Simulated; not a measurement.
**Ge₂O₂ (charge +1): geometry relaxation**

System: Ge₂O₂, charge +1, multiplicity 2.
Method: UKS PBE-D4/def2-SVP.

The geometry: PBE-D4/def2-SVP start. Figures and captions count atoms from 1; the log counts them from 0 in places.

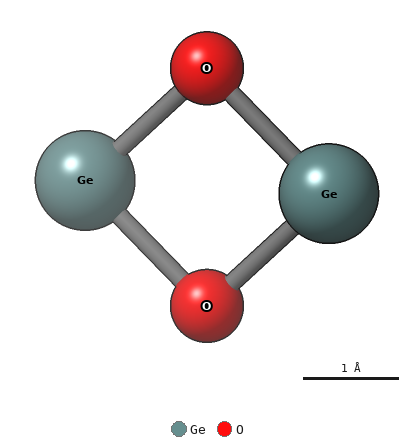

The structure as given in the input (ball-and-stick view, seen at a tilt). Sticks mark near contacts.

Input file
```yaml
crystal:
  periodic: [false, false, false]
  atoms:
    - {symbol: Ge, position_ang: [0.123231, 1.288653, -0.402547]}
    - {symbol: Ge, position_ang: [-0.123673, -1.288415, 0.403183]}
    - {symbol: O, position_ang: [1.055963, 0.114522, 0.689878]}
    - {symbol: O, position_ang: [-1.055530, -0.114759, -0.690503]}
basis:
  gaussian: {orbitals: def2-SVP}
total_charge: 1
magnetization: {spin_polarized: true, initial_magnetization: 1}
hamiltonian: {xc: pbe, dispersion: d4}
scf: {omitted_lower_state_checks: [starts]}
output: {orbitals: {seedname: orbitals}}
relax: {f_tol: 0.02, max_steps: 100}
```

Machine: 4 threads of Arm Neoverse V2, 23 GiB of memory available, shared host.

Command:
```bash
dft run in.yaml --threads 4 --pin off --events-out ev --progress --plain --max-ram 3916MiB
```

Log
```
Functional definition: PBE
  name "PBE"
  cite "Perdew, Burke & Ernzerhof, Phys. Rev. Lett. 77, 3865 (1996) doi:10.1103/PhysRevLett.77.3865"
  parent pbe
  parameter kappa = 0.804
  parameter beta = 0.06672455060314922
  exchange = pbe_x(kappa = kappa, mu = beta*pi^2/3)
  correlation = pbe_c(beta = beta)
these checks for a lower state are left out or cut short: starts
988 factors; their error is unknown
mean field evaluation 1: about -117050.2147 eV, gradient 9.4e1 eV
mean field evaluation 2: about -116737.8075 eV, gradient 2.0e2 eV
mean field evaluation 4: about -117084.9049 eV, gradient 5.3e0 eV
mean field evaluation 8: about -117085.0926 eV, gradient 1.6e-1 eV
mean field evaluation 16: about -117085.0217 eV, gradient 2.1e-3 eV
mean field -117085.02167571 eV, -4302.7951835044 hartree, gradient 1.5e-5 eV, S^2 0.753031; 0 other end points of the search recorded, 0 dependent functions left out
the calculation of the forces begins
reference -117085.02170776 eV, -4302.7951846821 hartree; 40, 39 occupied and 52, 53 virtual orbitals, 988 factors
relax step   1: F+E_penalty+E_count = -117085.14305246 eV  Δ(F+E_penalty+E_count) = +0.000e0 eV  max|allowed force component| = 6.028e-1 eV/Å  Δτ_max = 0.0000 Å  (32 SCF iters, accepted)
these checks for a lower state are left out or cut short: starts, cluster_reference, orbital_swaps, neighbouring_geometries, increment
988 factors; their error is unknown
mean field -117085.03295881 eV, -4302.7955981505 hartree, gradient 3.9e-5 eV, S^2 0.753046; 0 other end points of the search recorded, 0 dependent functions left out
the calculation of the forces begins
reference -117085.03299052 eV, -4302.7955993159 hartree; 40, 39 occupied and 52, 53 virtual orbitals, 988 factors
relax step   2: F+E_penalty+E_count = -117085.15139156 eV  Δ(F+E_penalty+E_count) = -8.339e-3 eV  max|allowed force component| = 2.552e-1 eV/Å  Δτ_max = 0.0356 Å  (30 SCF iters, accepted)
these checks for a lower state are left out or cut short: starts, cluster_reference, orbital_swaps, neighbouring_geometries, increment
988 factors; their error is unknown
mean field evaluation 32: about -117085.0398 eV, gradient 2.8e-5 eV
mean field -117085.03980508 eV, -4302.7958497461 hartree, gradient 2.8e-5 eV, S^2 0.753015; 0 other end points of the search recorded, 0 dependent functions left out
the calculation of the forces begins
reference -117085.03983692 eV, -4302.7958509165 hartree; 40, 39 occupied and 52, 53 virtual orbitals, 988 factors
relax step   3: F+E_penalty+E_count = -117085.15918703 eV  Δ(F+E_penalty+E_count) = -7.795e-3 eV  max|allowed force component| = 5.960e-2 eV/Å  Δτ_max = 0.0151 Å  (30 SCF iters, accepted)
these checks for a lower state are left out or cut short: starts, cluster_reference, orbital_swaps, neighbouring_geometries, increment
988 factors; their error is unknown
mean field -117085.04003191 eV, -4302.7958580821 hartree, gradient 3.4e-5 eV, S^2 0.752997; 0 other end points of the search recorded, 0 dependent functions left out
the calculation of the forces begins
reference -117085.04006377 eV, -4302.7958592531 hartree; 40, 39 occupied and 52, 53 virtual orbitals, 988 factors
relax step   4: F+E_penalty+E_count = -117085.15939902 eV  Δ(F+E_penalty+E_count) = -2.120e-4 eV  max|allowed force component| = 1.492e-3 eV/Å  Δτ_max = 0.0028 Å  (31 SCF iters, accepted)
```

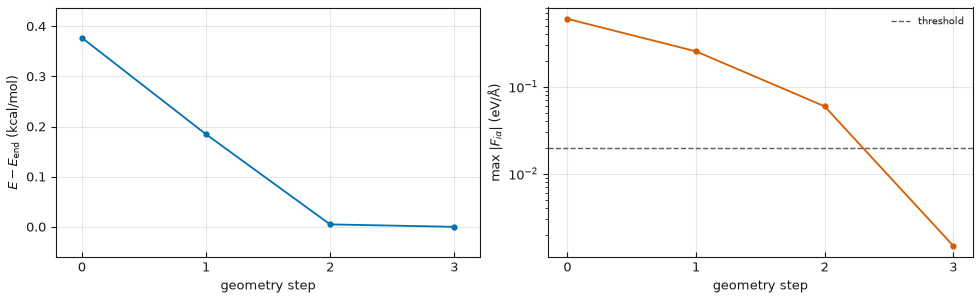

Progress of the relaxation, step by step (the first geometry is step 0 here and step 1 in the log).

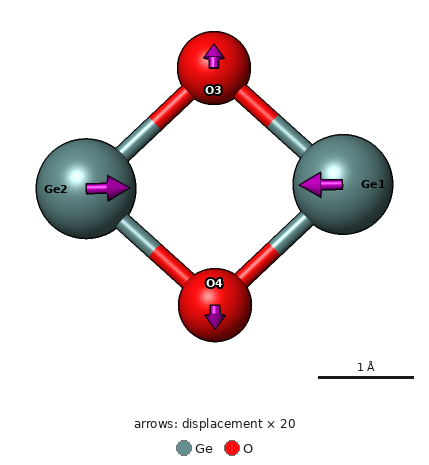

The starting structure with the displacements as pink arrows, magnified 20 times (ball-and-stick view, seen at a tilt). The two geometries are laid on each other by the best rigid fit. The largest moves after the best rigid fit, 0.024 Å, are those of Ge1 and Ge2. Largest moves by element: Ge 0.024 Å, O 0.013 Å. Among the contacts that change: Ge1–O3 1.855 → 1.847 Å. After 3 geometry steps the energy has fallen by 0.38 kcal/mol. The largest force component goes from 0.6 to 0.0015 eV/Å. (Atoms are counted from 1 in the order of the input.)

```
these checks for a lower state are left out or cut short: starts
988 factors; their error is unknown
mean field -117085.04003191 eV, -4302.7958580821 hartree, gradient 3.4e-5 eV, S^2 0.752997; 0 other end points of the search recorded, 0 dependent functions left out
the calculation of the forces begins
reference -117085.04006377 eV, -4302.7958592531 hartree; 40, 39 occupied and 52, 53 virtual orbitals, 988 factors
Total energy: -117085.15943089 eV, -4302.8002459137 hartree
Atom 0 at     0.121287     1.265960    -0.395804 Å, force     0.000143     0.001491    -0.000467 eV/Å
Atom 1 at    -0.121292    -1.265961     0.395811 Å, force    -0.000143    -0.001492     0.000466 eV/Å
Atom 2 at     1.066986     0.115862     0.697542 Å, force     0.001299     0.000141     0.000850 eV/Å
Atom 3 at    -1.066990    -0.115860    -0.697537 Å, force    -0.001300    -0.000141    -0.000849 eV/Å
Dipole moment:    -0.000000     0.000000     0.000000 e Å
Checks for a lower state left out: starts
```

Trajectory as extended XYZ (Å, eV, eV/Å), 4 frames, from step=1 to step=4
```
4
Properties=species:S:1:pos:R:3:forces:R:3 step=1 energy=-117085.14305
Ge    0.1232    1.2887   -0.4025   -0.0567  -0.6028   0.1869
Ge   -0.1237   -1.2884    0.4032    0.0587   0.6017  -0.1898
O     1.0560    0.1145    0.6899    0.0763   0.0089   0.0520
O    -1.0555   -0.1148   -0.6905   -0.0783  -0.0078  -0.0491
4
Properties=species:S:1:pos:R:3:forces:R:3 step=2 energy=-117085.15139
Ge    0.1203    1.2547   -0.3924    0.0186   0.1985  -0.0615
Ge   -0.1201   -1.2547    0.3922   -0.0194  -0.1981   0.0625
O     1.0819    0.1175    0.7075   -0.2545  -0.0279  -0.1671
O    -1.0821   -0.1174   -0.7072    0.2552   0.0275   0.1661
4
Properties=species:S:1:pos:R:3:forces:R:3 step=3 energy=-117085.15919
Ge    0.1213    1.2663   -0.3959   -0.0036  -0.0375   0.0118
Ge   -0.1213   -1.2663    0.3959    0.0036   0.0375  -0.0117
O     1.0694    0.1161    0.6991   -0.0596  -0.0065  -0.0390
O    -1.0694   -0.1161   -0.6991    0.0596   0.0065   0.0389
4
Properties=species:S:1:pos:R:3:forces:R:3 step=4 energy=-117085.15940
Ge    0.1213    1.2660   -0.3958    0.0001   0.0015  -0.0005
Ge   -0.1213   -1.2660    0.3958   -0.0001  -0.0015   0.0005
O     1.0670    0.1159    0.6975    0.0013   0.0001   0.0008
O    -1.0670   -0.1159   -0.6975   -0.0013  -0.0001  -0.0008
```

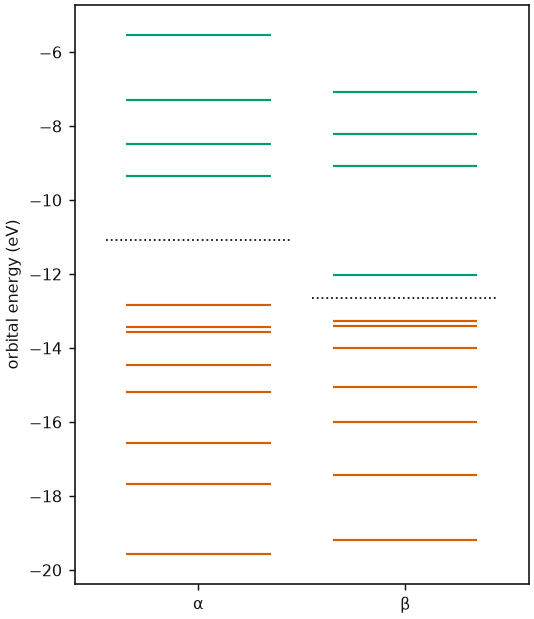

Orbital energies near the frontier for α and β spins; the dotted line parts filled from empty levels, and levels within 0.02 eV of each other stand side by side. α: highest filled −12.83 eV, lowest empty −9.34 eV, 3.49 eV apart; β: highest filled −13.26 eV, lowest empty −12.02 eV, 1.24 eV apart.

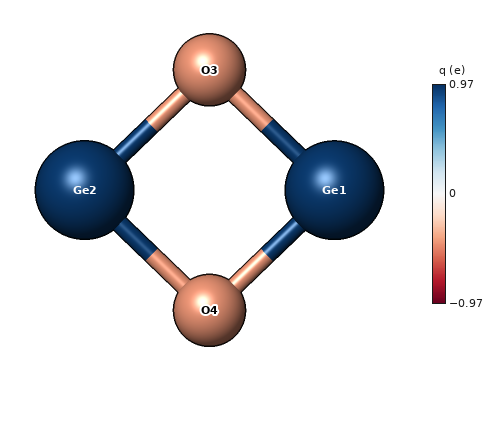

Mulliken charges, as the colour of each atom (ball-and-stick view, seen on its broad side; atoms are numbered from 1 in the order of the input). By element: Ge +0.93 and O −0.43 e.

Summary

| quantity | value |
| --- | --- |
| outcome | converged |
| total energy | −117085.1594 eV |
| mean-field energy | −117085.0401 eV |
| dispersion energy | −0.1194 eV |
| ⟨S²⟩ | 0.753 |
| SCF solution under orbital rotations | stable |
| HOMO (either spin) | −12.83 eV |
| LUMO (either spin) | −12.02 eV |
| largest force (length of the vector) at the end | 0.002 eV/Å |
| wall time | 4.8 s (CPU time 18 s) |
| peak memory | 0.36 GiB |
